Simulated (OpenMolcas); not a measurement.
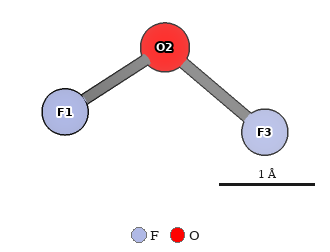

Figure 1. The input geometry (ball-and-stick view, seen at a tilt; atoms are numbered from 1 in the order of the input). Bond lengths as drawn: F–O 1.38 Å.

Run report: OF2 (charge −1), energy and gradient calculation (part 1 of 2)

- system: OF2 (oxygen difluoride), charge −1, multiplicity 2
- method: M06-HF/ANO-L-VDZP, UKS (OpenMolcas 26.06)

The geometry is that of the parent species in another charge or spin state. The geometry comes from this level: PBE0-D4/def2-TZVP.

## Input
```
&gateway
 coord
 3
 angstrom
 F        0.953290      -0.339960       0.488270
 O        0.000520       0.563910       0.062040
 F       -0.953810      -0.223960      -0.550310
 basis
 ANO-L-VDZP
 group
 NoSym

&seward

&scf
 uhf
 charge
 -1
 spin
 2
 ksdft
 M06HF
 thresholds
 1e-09 1e-06 1e-06 1e-05
 prorbitals
 1 1

&alaska
```

Machine: 1 thread of Arm Neoverse V2, 24 GiB of memory available, shared host.

Launched with:
```bash
export MOLCAS_MEM=1860
pymolcas job.input > job.log
```

## What the program printed
```
--- Start Module: gateway ---

                                              &GATEWAY

                       available to each process: 1.9 GB of memory, 1 thread

++    Symmetry information:
      ---------------------

                    Character Table for C1

                             E
                    a        1  x, y, xy, Rz, z, xz, Ry, yz, Rx, I
--

++    Basis set information:
      ----------------------

      Basis set label: F.ANO-L...3S2P1D.

      Electronic valence basis set:
      ------------------
      Associated Effective Charge   9.000000 au
      Associated Actual Charge      9.000000 au
      Nuclear Model: Point charge

      Shell  nPrim  nBasis  Cartesian Spherical Contaminant
         s      14       3        X
         p       9       2        X
         d       4       1                 X

      Basis set label: O.ANO-L...3S2P1D.

      Electronic valence basis set:
      ------------------
      Associated Effective Charge   8.000000 au
      Associated Actual Charge      8.000000 au
      Nuclear Model: Point charge

      Shell  nPrim  nBasis  Cartesian Spherical Contaminant
         s      14       3        X
         p       9       2        X
         d       4       1                 X

      Basis set label: F.ANO-L...3S2P1D.

      Electronic valence basis set:
      ------------------
      Associated Effective Charge   9.000000 au
      Associated Actual Charge      9.000000 au
      Nuclear Model: Point charge

      Shell  nPrim  nBasis  Cartesian Spherical Contaminant
         s      14       3        X
         p       9       2        X
         d       4       1                 X
--

++    Molecular structure info:
      -------------------------

                    ************************************************
                    **** Cartesian Coordinates / bohr, angstrom ****
                    ************************************************

     Center  Label                x              y              z                     x              y              z
        1      F1               1.801457      -0.642431       0.922697              0.953290      -0.339960       0.488270
        2      O2               0.000983       1.065635       0.117239              0.000520       0.563910       0.062040
        3      F3              -1.802440      -0.423223      -1.039935             -0.953810      -0.223960      -0.550310

                    ***************************************
                    *    InterNuclear Distances / bohr    *
                    ***************************************

               1 F1            2 O2            3 F3
    1 F1       0.000000
    2 O2       2.609207        0.000000
    3 F3       4.109507        2.609230        0.000000

                    *******************************************
                    *    InterNuclear Distances / angstrom    *
                    *******************************************

               1 F1            2 O2            3 F3
    1 F1       0.000000
    2 O2       1.380733        0.000000
    3 F3       2.174657        1.380745        0.000000

                    **************************************
                    *    Valence Bond Angles / degree    *
                    **************************************
                          Atom centers                 Phi
                      1 F1       2 O2       3 F3       103.90
--

            Nuclear Potential Energy             74.89932631 au

--- Stop Module: gateway /rc=_RC_ALL_IS_WELL_ ---

--- Start Module: seward ---

                                              &SEWARD

                       available to each process: 1.9 GB of memory, 1 thread

               SEWARD will generate:
                  Multipole Moment integrals up to order  2
                  Kinetic Energy integrals
                  Nuclear Attraction integrals (point charge)
                  One-Electron Hamiltonian integrals
                  Velocity integrals
                  Orbital angular momentum around ( -0.0001  -0.0593  -0.0065 )
                  Velocity quadrupole around ( -0.0001  -0.0593  -0.0065 )
                  Two-Electron Repulsion integrals

                   Integrals are discarded if absolute value <: 1.00E-14
                   Integral cutoff threshold is set to       <: 1.00E-16

            Nuclear Potential Energy             74.89932631 au

      Basis set specifications :
      Symmetry species         a
      Basis functions           42

--- Stop Module: seward /rc=_RC_ALL_IS_WELL_ ---
--- Module seward spent 1 second ---

--- Start Module: scf ---

                                                &SCF

                       available to each process: 1.9 GB of memory, 1 thread

++    Input section:
      --------------

      Header of the integral files:

      Cartesian coordinates in angstrom:
      -----------------------------------------------------
      No.  Label        X            Y            Z
      -----------------------------------------------------
       1   F1         0.95329000  -0.33996000   0.48827000
       2   O2         0.00052000   0.56391000   0.06204000
       3   F3        -0.95381000  -0.22396000  -0.55031000
      -----------------------------------------------------
      Nuclear repulsion energy =   74.89932631
--

++    Orbital specifications:
      -----------------------

      Symmetry species               1
                                     a
      Frozen orbitals                0
      Start temperature = 0.500
      End temperature   = 0.010
      Temperature Factor= 0.460
      Deleted orbitals               0
      Total number of orbitals      42
      Number of basis functions     42
--

      Molecular charge                          -1.000

      Numerical integration parameters
      --------------------------------
      Radial quadrature type:                         MHL
      Size of radial grid:                            75
      Lebedev angular grid:                           29
      Angular grid pruned with the crowding factor:  3.00E+00
                                 and fading factor:  6.00E+00
      Screening threshold for integral computation:   1.00E-11
      Radial quadrature accuracy:                     1.00E-25
      Maximum batch size:                             128
      AO values are stored on disk
      The same grid will be used for all iterations.

      DFT functional specifications
      -----------------------------
      Using Libxc version: 6.2.2
      Please cite the following reference:
      S. Lehtola, C. Steigemann, M. J.T. Oliveira, and M. A.L. Marques.,  SoftwareX 7, 1–5 (2018) doi:10.1016/j.softx.2017.11.002

      * Minnesota M06-HF hybrid exchange functional
      * Minnesota M06-HF correlation functional

++    Optimization specifications:
      ----------------------------

      SCF Algorithm: Conventional USCF
      D(i)-D(i-1) density differences are used
      Number of density matrices in core                 5
      Maximum number of NDDO SCF iterations            400
      Maximum number of HF SCF iterations              400
      Threshold for SCF energy change             1.00E-09
      Threshold for density matrix                1.00E-06
      Threshold for Fock matrix                   1.00E-06
      Threshold for linear dependence             1.00E-09
      Threshold at which DIIS is turned on        1.50E-01
      Maximum depth in the DIIS procedure                5
      Maximum depth in the BFGS Hessian update          30
      Threshold at which QNR/C2DIIS is turned on  7.50E-02
      Threshold for Norm(delta) (QNR/C2DIIS)      1.00E-05
      All orbitals punched on: UHFORB
--

      Input vectors read from INPORB
      Orbital file label: *Guess orbitals

++ Convergence information
                               UHF M06HF      iterations: Energy and convergence statistics

Iter     Tot. M06HF      One-elec.       Two-elec.     Energy      Max Dij or  Max Fij      DNorm      TNorm      AccCon     Time
         Energy          Energy          Energy        Change      Delta Norm                                                in Sec.
   1  -272.828046852  -544.839756134   197.112382971   0.00E+00    3.98E-01*   7.82E-01*    8.07E+00   8.79E+01   None         0.
   2  -272.397871131  -530.554110432   183.256912989   4.30E-01*   1.96E-01*   7.34E-02*    4.06E+00   8.48E+01   EDIIS        0.
   3  -274.039806099  -537.175733795   188.236601385  -1.64E+00*   2.92E-01*   1.70E-01*    2.41E+00   8.61E+01   EDIIS        0.
   4  -274.341458770  -542.164164699   192.923379617  -3.02E-01*   2.99E-01*   2.54E-01*    2.74E+00   8.72E+01   EDIIS        0.
   5  -274.408036314  -539.237928440   189.930565815  -6.66E-02*   9.32E-02*   1.70E-01*    3.36E+00   8.65E+01   EDIIS        0.
   6  -274.627626616  -540.535195949   191.008243022  -2.20E-01*   1.09E-01*   7.03E-02*    1.28E+00   8.68E+01   EDIIS        0.
   7  -274.630312416  -540.948590098   191.418951372  -2.69E-03*   4.05E-02*   3.84E-02*    4.52E-01   8.68E+01   EDIIS        0.

       Fermi aufbau procedure completed!
      nOcc(alpha)=   14
      nOcc(beta) =   13
```

Timing: the OpenMolcas run behind this (3 atoms in its input) needed 14 s on one thread of Arm Neoverse V2. The machine was shared with other jobs.
